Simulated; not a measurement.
Single-point calculation, with input and output: C$_{3}$HO

C$_{3}$HO, multiplicity 2, computed with UKS wB97M-V/def2-TZVPP.

The geometry comes from this level: PBE0-D4/def2-TZVP.

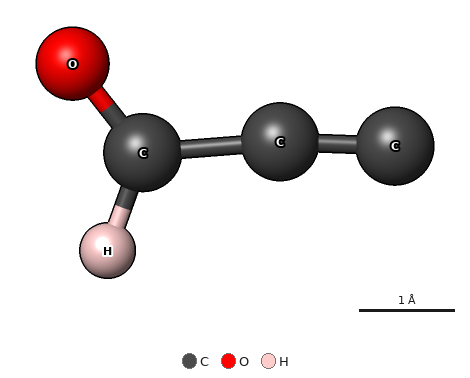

Figure 1. The structure as given in the input (ball-and-stick view, seen on its broad side).

## Input file
```yaml
crystal:
  periodic: [false, false, false]
  atoms:
    - {symbol: C, position_ang: [0.139991, 1.121722, -0.225195]}
    - {symbol: C, position_ang: [-0.004897, -0.288077, 0.083851]}
    - {symbol: C, position_ang: [-0.255509, -1.454423, 0.284266]}
    - {symbol: O, position_ang: [1.126828, 1.754039, 0.026824]}
    - {symbol: H, position_ang: [-0.741018, 1.571703, -0.716671]}
basis:
  gaussian: {orbitals: def2-TZVPP}
magnetization: {spin_polarized: true, initial_magnetization: 1}
hamiltonian: {xc: {name: wB97M-V}}
```

Run as:
```bash
dft run in.yaml --threads 2 --pin off --events-out ev --progress --plain --max-ram 4352MiB
```

## The program's output
```
Functional definition: wB97M-V
  name "wB97M-V"
  cite "Mardirossian & Head-Gordon, J. Chem. Phys. 144, 214110 (2016) doi:10.1063/1.4952647"
  cite "Becke, J. Chem. Phys. 107, 8554 (1997) doi:10.1063/1.475007"
  cite "Vydrov & Van Voorhis, J. Chem. Phys. 133, 244103 (2010) doi:10.1063/1.3521275"
  # Of w^i u^j: cxij and so on, Table III.
  parameter omega = 0.3/bohr
  parameter cx = 0.15
  parameter cx01 = 1.007
  parameter cx10 = 0.259
  parameter css00 = 0.443
  parameter css04 = -1.437
  parameter css10 = -4.535
  parameter css20 = -3.390
  parameter css43 = 4.278
  parameter cos00 = 1.000
  parameter cos10 = 1.358
  parameter cos20 = 2.924
  parameter cos21 = -8.812
  parameter cos60 = -1.390
  parameter cos61 = 9.142
  parameter b = 6.0
  parameter c = 0.01
  gx(w, u) = 1 - cx + cx01*u + cx10*w
  gss(w, u) = css00 + css04*u^4 + css10*w + css20*w^2 + css43*w^4*u^3
  gos(w, u) = cos00 + cos10*w + (cos20 + cos21*u)*w^2 + (cos60 + cos61*u)*w^6
  exchange = spin_sum(e_x_unif_sr(omega)*gx(b97_w, b97_u_x)) + cx*exact_x_sr(omega) + exact_x_lr(omega)
  correlation = spin_sum(e_c_pw_mod_same_spin*gss(b97_w, b97_u_same))
      + integral(e_c_pw_mod_opposite_spin*gos(b97_w_opposite, b97_u_opposite)) + vv10(b, c)
750 factors; their error is unknown
165 factors; integrals over basis functions are off by at most 1.2e-5 eV
mean field evaluation 1: about -5164.7838 eV, gradient 2.7e1 eV
mean field evaluation 2: about -5165.5884 eV, gradient 2.5e1 eV
mean field evaluation 4: about -5168.0291 eV, gradient 2.6e0 eV
mean field evaluation 8: about -5168.4627 eV, gradient 3.4e0 eV
mean field evaluation 16: about -5168.5424 eV, gradient 8.5e-2 eV
mean field evaluation 32: about -5168.5446 eV, gradient 4.4e-4 eV
mean field -5168.54463682 eV, -189.9405120378 hartree, gradient 2.5e-5 eV, S^2 0.779502; 4 other end points of the search recorded, 0 dependent functions left out
reference -5168.54467200 eV, -189.9405133307 hartree; 14, 13 occupied and 124, 125 virtual orbitals, 750 factors
Total energy: -5168.54467200 eV, -189.9405133307 hartree
```

## Results in brief

- outcome: converged
- total energy: −5168.5447 eV
- ⟨S²⟩: 0.780
- SCF solution under orbital rotations: stable
- hardware: 2 threads of Arm Neoverse V2, 23 GiB of memory available, shared host
- wall time: 21 s (CPU time 40 s)
- peak memory: 0.43 GiB
